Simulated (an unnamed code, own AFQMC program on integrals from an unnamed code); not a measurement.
# CHBrN (doublet): AFQMC on the coupled-cluster ladder at distance Br1–H2 along a hydrogen transfer = 1.897 Å, cc-pVTZ

Aim: compute CHBrN (doublet) with auxiliary-field quantum Monte Carlo on the same integrals as coupled cluster, and set the energies side by side.

Computed with the unnamed code, Gaussian basis, and an in-house AFQMC program on its integrals; all values are calculated. Level: cc-pVTZ, frozen cores.

To be run: CCSD(T) on UHF; PBE (unrestricted); CCSD(T) on UHF; r2SCAN (unrestricted); PBE0 (unrestricted); B3LYP (unrestricted); wB97M-V (unrestricted); B2PLYP (unrestricted); Phaseless AFQMC, CISD trial on UHF.

### Step 1. The geometry

The geometry derives from fragments relaxed apart (PBE0/def2-TZVP) and kept rigid, so it is no stationary point. A hydrogen atom is moved between rigid fragments. No spin-orbit coupling is included. The filled d shell of Br may be among the frozen orbitals whatever the setting's name suggests; the logs give the count.

4 atoms, charge 0, spin multiplicity 2.

Atoms are counted from 1 here; the program's logs count them from 0.

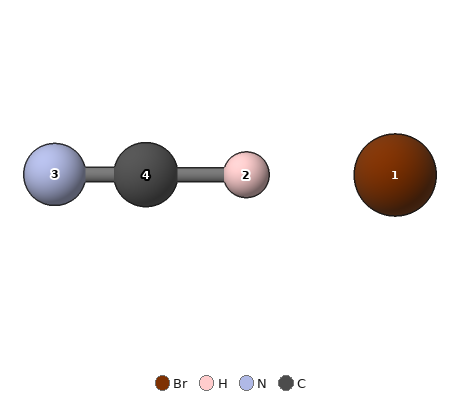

The structure; bromine brown, hydrogen pink, nitrogen light blue, carbon dark grey; atoms are numbered from 1 in the order of the file.

### Step 2. CCSD(T) on UHF

Input file in.yaml:

```yaml
crystal:
  periodic: [false, false, false]
  atoms:
    - {symbol: Br, position_ang: [0.000000, 0.000000, -2.352771]}
    - {symbol: H, position_ang: [0.000000, 0.000000, -0.455771]}
    - {symbol: N, position_ang: [0.000000, 0.000000, 1.984313]}
    - {symbol: C, position_ang: [0.000000, 0.000000, 0.824229]}
basis:
  gaussian: {orbitals: cc-pVTZ}
magnetization: {spin_polarized: true, initial_magnetization: 1}
correlation: {method: ccsd_t, electrons: outside_noble_gas, hamiltonian_folder: ham}
```

On the command line:

```console
$ dft run in.yaml --threads 1 --pin off --events-out ev --progress --plain --max-ram 16896MiB --backend cuda --devices 0, --max-vram 18GiB
```

The log of the run (excerpt; [...] marks lines left out):

```text
Functional definition: HF
  name "HF"
  cite "Fock, Z. Phys. 61, 126 (1930) doi:10.1007/BF01340294"
  parent pbe
[...]
713 factors; integrals over basis functions are off by at most 1.3e-3 eV
[...]
mean field -72526.70903833 eV, -2665.3073967895 hartree, gradient 1.8e-6 eV, S^2 0.759747; 14 other end points of the search recorded, 0 dependent functions left out
determinant -72526.70903833 eV, -2665.3073967895 hartree, with singles and doubles -72540.73898781 eV, -2665.8229879230 hartree
determinant -72526.61081727 eV, -2665.3037872320 hartree, with singles and doubles -72540.71167914 eV, -2665.8219843480 hartree
determinant -72521.41775627 eV, -2665.1129457603 hartree, with singles and doubles -72534.06437037 eV, -2665.5777002566 hartree
determinant -72526.70903833 eV, -2665.3073967895 hartree, with singles and doubles -72540.64657240 eV, -2665.8195917196 hartree
determinant -72526.61081727 eV, -2665.3037872320 hartree, with singles and doubles -72540.63189720 eV, -2665.8190524157 hartree
16 core orbitals not correlated: weight in the atoms' cores, before any rotation towards them, 1.000 or more for the frozen orbitals, at most 0.000 for the correlated occupied ones
reference -72526.70903833 eV, -2665.3073967895 hartree; 9, 8 occupied and 92, 93 virtual orbitals, 713 factors
second order -13.35449356 eV of doubles, -0.00000000 eV of singles
cycle   1  -13.93753785 eV  change   -3.8e-6 eV  update   4.7e-6
perturbative correction -0.66388525 eV, -0.0243973330 hartree
Total energy: -72541.31046143 eV, -2665.8439891912 hartree
```

It took 15 s on 1 × NVIDIA H100 80GB HBM3 with 1 thread of AMD EPYC 7R13 (Zen 3), shared host; peak host memory 2 GiB.

From the report: ⟨S²⟩ of the determinant 0.760 (pure doublet: 0.75); correlation -14.6014 eV; T1 0.013; largest double amplitude 0.08.

This run also writes the integrals to the folder ham.

### Step 3. PBE (unrestricted)

in.yaml: that of step 2 with these lines changed.

```diff
@@ -10,2 +10,3 @@
 magnetization: {spin_polarized: true, initial_magnetization: 1}
-correlation: {method: ccsd_t, electrons: outside_noble_gas, hamiltonian_folder: ham}
+hamiltonian: {xc: {name: PBE}}
+output: {orbitals: {seedname: orbitals}}
```

On the command line:

```console
$ dft run in.yaml --threads 1 --pin off --events-out ev --progress --plain --max-ram 5632MiB --backend cpu
```

The log of the run (excerpt; [...] marks lines left out):

```text
Functional definition: PBE
  name "PBE"
  cite "Perdew, Burke & Ernzerhof, Phys. Rev. Lett. 77, 3865 (1996) doi:10.1103/PhysRevLett.77.3865"
  parent pbe
[...]
773 factors; their error is unknown
[...]
mean field -72575.25819589 eV, -2667.0915454220 hartree, gradient 1.2e-6 eV, S^2 0.752286; 10 other end points of the search recorded, 0 dependent functions left out
reference -72575.25822314 eV, -2667.0915464235 hartree; 25, 24 occupied and 92, 93 virtual orbitals, 773 factors
Total energy: -72575.25822314 eV, -2667.0915464235 hartree
```

Run time: 20 s. Hardware: 1 thread of AMD EPYC 7R13 (Zen 3), shared host; peak memory 2 GiB.

From the report: ⟨S²⟩ of the determinant 0.752 (pure doublet: 0.75).

### Step 4. CCSD(T) on UHF

in.yaml: that of step 3 with these lines changed.

```diff
@@ -8,5 +8,4 @@
 basis:
-  gaussian: {orbitals: cc-pVTZ}
+  gaussian: {orbitals: def2-TZVPP}
 magnetization: {spin_polarized: true, initial_magnetization: 1}
-hamiltonian: {xc: {name: PBE}}
-output: {orbitals: {seedname: orbitals}}
+correlation: {method: ccsd_t, electrons: outside_noble_gas}
```

On the command line:

```console
$ dft run in.yaml --threads 1 --pin off --events-out ev --progress --plain --max-ram 16896MiB --backend cuda --devices 0, --max-vram 18GiB
```

The log of the run (excerpt; [...] marks lines left out):

```text
Functional definition: HF
  name "HF"
  cite "Fock, Z. Phys. 61, 126 (1930) doi:10.1007/BF01340294"
  parent pbe
[...]
793 factors; integrals over basis functions are off by at most 1.3e-3 eV
[...]
mean field -72525.53973900 eV, -2665.2644258319 hartree, gradient 2.5e-6 eV, S^2 0.759770; 16 other end points of the search recorded, 0 dependent functions left out
determinant -72525.53973900 eV, -2665.2644258319 hartree, with singles and doubles -72539.56940362 eV, -2665.7800064967 hartree
determinant -72525.43657633 eV, -2665.2606346737 hartree, with singles and doubles -72539.53915179 eV, -2665.7788947626 hartree
determinant -72520.27195130 eV, -2665.0708382043 hartree, with singles and doubles -72532.92324840 eV, -2665.5357647973 hartree
determinant -72525.53973900 eV, -2665.2644258319 hartree, with singles and doubles -72539.47619819 eV, -2665.7765812606 hartree
determinant -72525.43657633 eV, -2665.2606346737 hartree, with singles and doubles -72539.45680121 eV, -2665.7758684346 hartree
16 core orbitals not correlated: weight in the atoms' cores, before any rotation towards them, 1.000 or more for the frozen orbitals, at most 0.000 for the correlated occupied ones
reference -72525.53973900 eV, -2665.2644258319 hartree; 9, 8 occupied and 99, 100 virtual orbitals, 793 factors
second order -13.34919002 eV of doubles, -0.00000000 eV of singles
cycle   1  -13.93646279 eV  change   -3.6e-6 eV  update   4.7e-6
perturbative correction -0.66384094 eV, -0.0243957045 hartree
Total energy: -72540.14004273 eV, -2665.8009770975 hartree
```

Wall time 14 s (1 × NVIDIA H100 80GB HBM3 with 1 thread of AMD EPYC 7R13 (Zen 3), shared host); peak host memory 2 GiB.

From the report: ⟨S²⟩ of the determinant 0.760 (pure doublet: 0.75); correlation -14.6003 eV; T1 0.013; largest double amplitude 0.07.

### Step 5. r2SCAN (unrestricted)

in.yaml: that of step 4 with these lines changed.

```diff
@@ -8,4 +8,4 @@
 basis:
-  gaussian: {orbitals: def2-TZVPP}
+  gaussian: {orbitals: cc-pVTZ}
 magnetization: {spin_polarized: true, initial_magnetization: 1}
-correlation: {method: ccsd_t, electrons: outside_noble_gas}
+hamiltonian: {xc: {name: r2SCAN}}
```

On the command line:

```console
$ dft run in.yaml --threads 1 --pin off --events-out ev --progress --plain --max-ram 5632MiB --backend cpu
```

The log of the run (excerpt; [...] marks lines left out):

```text
Functional definition: r2SCAN
  name "r2SCAN"
  cite "Furness, Kaplan, Ning, Perdew & Sun, J. Phys. Chem. Lett. 11, 8208 (2020) doi:10.1021/acs.jpclett.0c02405"
  cite "Furness, Kaplan, Ning, Perdew & Sun, J. Phys. Chem. Lett. 11, 9248 (2020) doi:10.1021/acs.jpclett.0c03077"
  parent r2scan
[...]
773 factors; their error is unknown
[...]
mean field -72586.80226474 eV, -2667.5157821275 hartree, gradient 7.4e-6 eV, S^2 0.755034; 12 other end points of the search recorded, 0 dependent functions left out
reference -72586.80227301 eV, -2667.5157824312 hartree; 25, 24 occupied and 92, 93 virtual orbitals, 773 factors
Total energy: -72586.80227301 eV, -2667.5157824312 hartree
```

Wall time 41 s (1 thread of AMD EPYC 7R13 (Zen 3), shared host); peak memory 2 GiB.

From the report: ⟨S²⟩ of the determinant 0.755 (pure doublet: 0.75).

### Step 6. PBE0 (unrestricted)

in.yaml: that of step 5 with these lines changed.

```diff
@@ -10,2 +10,3 @@
 magnetization: {spin_polarized: true, initial_magnetization: 1}
-hamiltonian: {xc: {name: r2SCAN}}
+hamiltonian: {xc: {name: PBE0}}
+output: {orbitals: {seedname: orbitals}}
```

Launched as before.

The log of the run:

```text
Functional definition: PBE0
  name "PBE0"
  cite "Adamo & Barone, J. Chem. Phys. 110, 6158 (1999) doi:10.1063/1.478522"
  cite "Perdew, Burke & Ernzerhof, Phys. Rev. Lett. 77, 3865 (1996) doi:10.1103/PhysRevLett.77.3865"
  parent pbe
  parameter a = 0.25
  parameter kappa = 0.804
  parameter beta = 0.06672455060314922
  exchange = (1 - a)*pbe_x(kappa = kappa, mu = beta*pi^2/3) + a*exact_x
  correlation = pbe_c(beta = beta)
824 factors; their error is unknown
mean field evaluation 1: about -72572.8292 eV, gradient 3.1e1 eV
mean field evaluation 2: about -72546.0185 eV, gradient 7.0e1 eV
mean field evaluation 4: about -72576.9099 eV, gradient 6.2e0 eV
mean field evaluation 8: about -72577.1782 eV, gradient 1.9e-1 eV
mean field evaluation 16: about -72577.4040 eV, gradient 5.2e-4 eV
mean field evaluation 32: about -72577.4435 eV, gradient 2.2e-3 eV
mean field -72577.44354012 eV, -2667.1718553412 hartree, gradient 8.0e-6 eV, S^2 0.754526; 4 other end points of the search recorded, 0 dependent functions left out
reference -72577.44356064 eV, -2667.1718560953 hartree; 25, 24 occupied and 92, 93 virtual orbitals, 824 factors
Total energy: -72577.44356064 eV, -2667.1718560953 hartree
```

Wall time 16 s (1 thread of AMD EPYC 7R13 (Zen 3), shared host); peak memory 2 GiB.

From the report: ⟨S²⟩ of the determinant 0.755 (pure doublet: 0.75).

### Step 7. B3LYP (unrestricted)

in.yaml: that of step 6 with these lines changed.

```diff
@@ -10,3 +10,2 @@
 magnetization: {spin_polarized: true, initial_magnetization: 1}
-hamiltonian: {xc: {name: PBE0}}
-output: {orbitals: {seedname: orbitals}}
+hamiltonian: {xc: {name: B3LYP}}
```

Launched as before.

The log of the run (excerpt; [...] marks lines left out):

```text
Functional definition: B3LYP
  name "B3LYP"
  cite "Stephens, Devlin, Chabalowski & Frisch, J. Phys. Chem. 98, 11623 (1994) doi:10.1021/j100096a001"
  cite "Becke, Phys. Rev. A 38, 3098 (1988) doi:10.1103/PhysRevA.38.3098"
  cite "Lee, Yang & Parr, Phys. Rev. B 37, 785 (1988) doi:10.1103/PhysRevB.37.785"
  cite "Vosko, Wilk & Nusair, Can. J. Phys. 58, 1200 (1980) doi:10.1139/p80-159"
[...]
803 factors; their error is unknown
[...]
mean field -72589.60345241 eV, -2667.6187238755 hartree, gradient 3.5e-6 eV, S^2 0.753928; 7 other end points of the search recorded, 0 dependent functions left out
reference -72589.60365892 eV, -2667.6187314647 hartree; 25, 24 occupied and 92, 93 virtual orbitals, 803 factors
Total energy: -72589.60365892 eV, -2667.6187314647 hartree
```

Wall time 29 s (1 thread of AMD EPYC 7R13 (Zen 3), shared host); peak memory 2 GiB.

From the report: ⟨S²⟩ of the determinant 0.754 (pure doublet: 0.75).

### Step 8. wB97M-V (unrestricted)

in.yaml: that of step 7 with these lines changed.

```diff
@@ -10,2 +10,3 @@
 magnetization: {spin_polarized: true, initial_magnetization: 1}
-hamiltonian: {xc: {name: B3LYP}}
+hamiltonian: {xc: {name: wB97M-V}}
+output: {orbitals: {seedname: orbitals}}
```

Launched as before.

The log of the run (excerpt; [...] marks lines left out):

```text
Functional definition: wB97M-V
  name "wB97M-V"
  cite "Mardirossian & Head-Gordon, J. Chem. Phys. 144, 214110 (2016) doi:10.1063/1.4952647"
  cite "Becke, J. Chem. Phys. 107, 8554 (1997) doi:10.1063/1.475007"
  cite "Vydrov & Van Voorhis, J. Chem. Phys. 133, 244103 (2010) doi:10.1063/1.3521275"
  # Of w^i u^j: cxij and so on, Table III.
[...]
  gx(w, u) = 1 - cx + cx01*u + cx10*w
  gss(w, u) = css00 + css04*u^4 + css10*w + css20*w^2 + css43*w^4*u^3
  gos(w, u) = cos00 + cos10*w + (cos20 + cos21*u)*w^2 + (cos60 + cos61*u)*w^6
[...]
      + integral(e_c_pw_mod_opposite_spin*gos(b97_w_opposite, b97_u_opposite)) + vv10(b, c)
795 factors; their error is unknown
138 factors; integrals over basis functions are off by at most 5.1e-5 eV
[...]
mean field -72583.93064323 eV, -2667.4102519835 hartree, gradient 7.3e-6 eV, S^2 0.753043; 4 other end points of the search recorded, 0 dependent functions left out
reference -72583.93067493 eV, -2667.4102531486 hartree; 25, 24 occupied and 92, 93 virtual orbitals, 795 factors
Total energy: -72583.93067493 eV, -2667.4102531486 hartree
```

Wall time 57 s (1 thread of AMD EPYC 7R13 (Zen 3), shared host); peak memory 2 GiB.

From the report: ⟨S²⟩ of the determinant 0.753 (pure doublet: 0.75).

### Step 9. B2PLYP (unrestricted)

in.yaml: that of step 8 with these lines changed.

```diff
@@ -10,3 +10,3 @@
 magnetization: {spin_polarized: true, initial_magnetization: 1}
-hamiltonian: {xc: {name: wB97M-V}}
-output: {orbitals: {seedname: orbitals}}
+hamiltonian: {xc: {name: B2PLYP}}
+correlation: {electrons: outside_noble_gas}
```

Launched as before.

The log of the run (excerpt; [...] marks lines left out):

```text
Functional definition: B2PLYP
  name "B2PLYP"
  cite "Grimme, J. Chem. Phys. 124, 034108 (2006) doi:10.1063/1.2148954"
  cite "Becke, Phys. Rev. A 38, 3098 (1988) doi:10.1103/PhysRevA.38.3098"
  cite "Lee, Yang & Parr, Phys. Rev. B 37, 785 (1988) doi:10.1103/PhysRevB.37.785"
[...]
713 factors; integrals over basis functions are off by at most 1.3e-3 eV
[...]
mean field -72570.95407028 eV, -2666.9333717233 hartree, gradient 8.3e-6 eV, S^2 0.754477; 4 other end points of the search recorded, 0 dependent functions left out
16 core orbitals not correlated: weight in the atoms' cores, before any rotation towards them, 1.000 or more for the frozen orbitals, at most 0.000 for the correlated occupied ones
reference -72570.95420214 eV, -2666.9333765690 hartree; 9, 8 occupied and 92, 93 virtual orbitals, 713 factors
second order -16.55373424 eV of doubles, -0.00000000 eV of singles
Total energy: -72575.42371038 eV, -2667.0976279674 hartree
```

Wall time 16 s (1 thread of AMD EPYC 7R13 (Zen 3), shared host); peak memory 2 GiB.

From the report: ⟨S²⟩ of the determinant 0.754 (pure doublet: 0.75).

### Step 10. Phaseless AFQMC, CISD trial on UHF

It reads the integrals that the CCSD(T) run on this determinant wrote.

On the command line:

```console
$ afqmc ham --method phaseless --trial cisd --walkers 1500 --populations 20 --least-time 60 --time-step 0.005 --steps-per-block 50 --equilibration-blocks 28 --max-blocks 4000 --target-error 0.00024 --factor-cut 1e-05 --start spin_pure --seed 4140 --release-times 0.24,0.51,0.99,1.5 --release-step 0.03 --release-every 4 --taylor-order 6
```

The log of the run:

```text
orbitals 101  electrons 9 8  factors 652 of 713
reference energy -2665.30739679 Eh
CCSD correlation -0.51219516 Eh in 11 cycles, weight of the determinant in the CISD state 0.8272
energy of the start -2665.818901 Eh
 block  time / (1/Eh)  mean weight  energy / Eh
     1     0.250  0.9989  -2665.809565
     2     0.500  0.9992  -2665.818803
     3     0.750  0.9993  -2665.829125
     4     1.000  1.0005  -2665.831726
     5     1.250  1.0008  -2665.837179
     6     1.500  1.0005  -2665.842064
     7     1.750  0.9997  -2665.844004
     8     2.000  0.9994  -2665.847280
     9     2.250  1.0002  -2665.848564
    10     2.500  0.9995  -2665.845759
    13     3.250  0.9999  -2665.841395
    19     4.750  0.9994  -2665.843895
    25     6.250  1.0007  -2665.847194
    31     7.750  0.9997  -2665.845897
    37     9.250  0.9995  -2665.847835
    43    10.750  0.9996  -2665.842604
    49    12.250  1.0004  -2665.841322
    55    13.750  0.9999  -2665.841850
    61    15.250  1.0001  -2665.840285
    67    16.750  1.0005  -2665.847098
    73    18.250  0.9992  -2665.854233
    79    19.750  0.9993  -2665.851241
    85    21.250  0.9998  -2665.845903
    91    22.750  1.0010  -2665.842490
    97    24.250  0.9994  -2665.844355
   103    25.750  1.0004  -2665.844881
   109    27.250  1.0007  -2665.847439
   115    28.750  1.0008  -2665.847451
   121    30.250  0.9995  -2665.841947
   127    31.750  1.0009  -2665.847853
   133    33.250  1.0002  -2665.843623
   139    34.750  0.9995  -2665.839877
   145    36.250  0.9998  -2665.841486
   151    37.750  1.0009  -2665.844628
   157    39.250  1.0000  -2665.843564
   163    40.750  1.0005  -2665.845159
   169    42.250  1.0000  -2665.847598
   175    43.750  0.9998  -2665.847763
   181    45.250  0.9998  -2665.845612
   187    46.750  1.0000  -2665.846208
   193    48.250  1.0003  -2665.839684
   199    49.750  0.9986  -2665.850011
   205    51.250  0.9991  -2665.845703
   211    52.750  0.9991  -2665.842178
   217    54.250  0.9999  -2665.842187
   223    55.750  1.0002  -2665.847004
   229    57.250  1.0004  -2665.840093
   235    58.750  1.0002  -2665.840166
   241    60.250  1.0002  -2665.846125
error from the spread of 20 populations
released: time / (1/Eh)  energy / Eh  error  mean overlap
  0.24  -2665.845280  0.000393  0.9958
  0.51  -2665.845496  0.000376  0.9942
  0.99  -2665.846123  0.000446  0.9869
  1.50  -2665.846570  0.000556  0.9717
energy -2665.844923 +/- 0.000448 Eh
```

Hardware: 1 × NVIDIA H100 80GB HBM3 with 2 threads of AMD EPYC 7R13 (Zen 3), shared host.

Energy -72541.3359 ± 0.0122 eV. Caveats: constraint bias not in the error; error above the target.

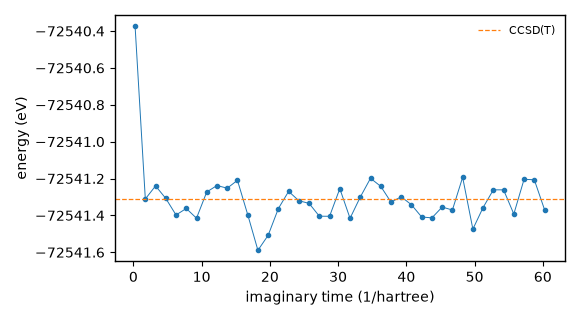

Block energies along the walk.

### Step 11. All levels side by side

On the UHF determinant, counted from CCSD(T) (a yardstick, not exact):

```csv
level,energy (eV),from CCSD(T) (kJ/mol),statistical error (kJ/mol)
HF,-72526.7090,+1408.8,
MP2,-72540.0635,+120.3,
CCSD,-72540.6466,+64.1,
CCSD(T),-72541.3105,0.0,
"Phaseless AFQMC, CISD trial, step 0.005, 1500 walkers",-72541.3359,-2.5,1.2
```

The functionals' totals stand on their own zeros and serve differences with other points: PBE -72575.258 eV; r2SCAN -72586.802 eV; PBE0 -72577.444 eV; B3LYP -72589.604 eV; wB97M-V -72583.931 eV; B2PLYP -72575.424 eV.

### Step 12. Summary of results

```
                                       quantity              value
Phaseless AFQMC, CISD trial on UHF from CCSD(T)  -2.5 ± 1.2 kJ/mol
```

On UHF the phaseless walk with the CISD trial lies -2.5 kJ/mol from CCSD(T), within three error bars. Error bars are statistical and leave out the constraint, the time step and what remains of the start.
